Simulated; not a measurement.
The system is InP, space group F-43m.

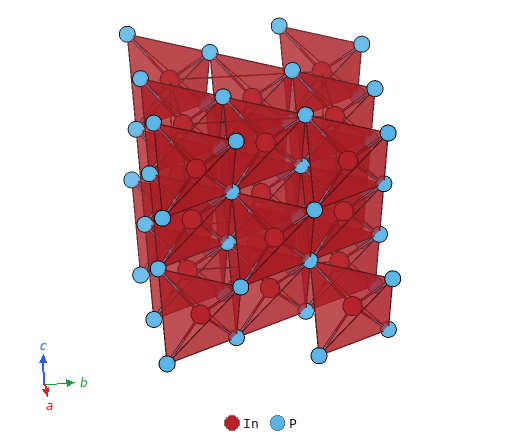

The structure (indium red, phosphorus blue). 2×1×1 conventional cells are drawn. Some periodic images of atoms are drawn too.

It takes space group F-43m (No. 216, cubic). The conventional cell has a = 5.802 Å, b = 5.802 Å, c = 5.802 Å, α = 90.00°, β = 90.00°, γ = 90.00°. Nearest to In lie 4 P at 2.51 Å. P has 4 In at 2.51 Å nearest. Farther neighbours are not listed.

```
In P
1.0
     0.00000    2.90090    2.90090
     2.90090    0.00000    2.90090
     2.90090    2.90090    0.00000
In P
1 1
Direct
  0.00000 0.00000 0.00000
  0.75000 0.75000 0.75000
```

Method: DFT LDA, scalar-relativistic, plane waves, PAW. Run with cutoff 420 eV, 10×10×10 k-mesh, Gaussian occupations, smearing width 0.01 eV, band mesh 14×14×14, V/V0 0.97. Semilocal functionals usually give gaps that are too small, and light masses that are too light along with them. Spin–orbit coupling is left out, which can shift and split bands of the heavier elements.

The database entry behind the starting cell differs from later determinations by our own check (0.1 to 0.3 % short, probably kX units), so it need not match the best structure at ambient conditions.

Q: Predict the electronic bands.

The 18 valence electrons fill 9 bands exactly, which allows a gap. On this path the gap is direct, 0.65 eV, with the valence top at Γ and the conduction bottom at Γ.

Electronic bands along the path, in eV, zero at the Fermi level of the run; v1 is the highest filled band, c1 the lowest empty one:

| point | v3 | v2 | v1 | c1 | c2 | c3 | c4 |
| --- | --- | --- | --- | --- | --- | --- | --- |
| Γ | -0.32 | -0.32 | -0.32 | 0.32 | 3.63 | 3.63 | 3.63 |
| X | -6.33 | -2.79 | -2.79 | 1.23 | 1.79 | 8.85 | 9.29 |
| U | -6.18 | -3.84 | -2.38 | 1.86 | 4.00 | 7.13 | 7.15 |
| jump to K | -6.18 | -3.84 | -2.38 | 1.86 | 4.00 | 7.13 | 7.15 |
| Γ | -0.32 | -0.32 | -0.32 | 0.32 | 3.63 | 3.63 | 3.63 |
| L | -6.33 | -1.36 | -1.36 | 1.06 | 4.38 | 4.38 | 6.63 |
| W | -6.18 | -3.46 | -3.44 | 3.86 | 4.06 | 5.16 | 5.72 |
| X | -6.33 | -2.79 | -2.79 | 1.23 | 1.79 | 8.85 | 9.29 |

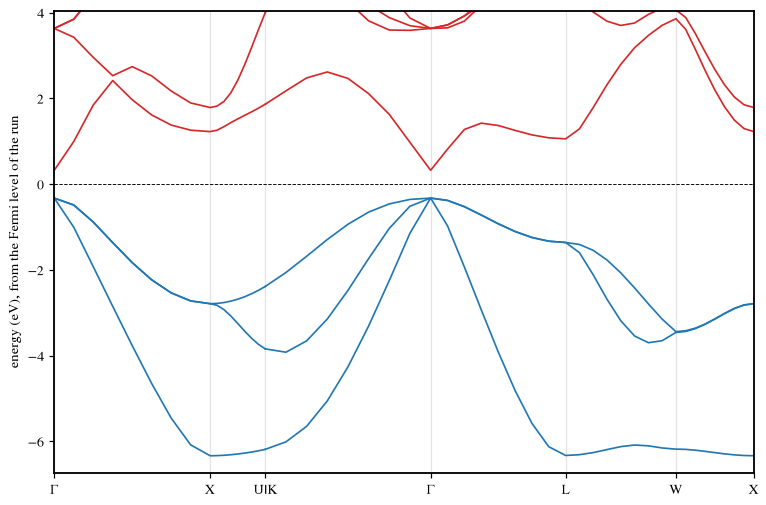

Electronic bands along the path; lines of filled and empty bands in two colours.

Wall times in the study that this comes from, which may hold more runs than are used here (LDA, InP, 2 atoms, cutoff 420 eV), all on 4 threads of Intel Xeon 6975P-C (Granite Rapids), shared host:

| run | k-mesh | dense mesh | runs | wall time |
| --- | --- | --- | --- | --- |
| SCF | 6×6×6 | – | 1 | 1.6 s |
| SCF | 10×10×10 | – | 7 | 0.5 to 0.67 s each |
| SCF, dense-mesh levels and bands, from a saved state | 10×10×10 | 14×14×14 | 5 | 1.3 s each |
| SCF and states at listed k-points, from a saved state | 10×10×10 | – | 6 | 1.2 to 1.7 s each |
| SCF, dense-mesh levels and bands, from a saved state | 10×10×10 | 16×16×16 | 1 | 1.4 s |

[Launcher and loader lines and one remark on files are left out of these logs.]

[Logs are printed without paths, hosts, clocks, repeated set-up lines and the standing remarks that a program may print on its own settings, such as how far it seeks lower states.]

[Hosts, paths, dates, database ids (printed as entryN), source tags and the programs' standing remarks are cut or masked in the printed files.]
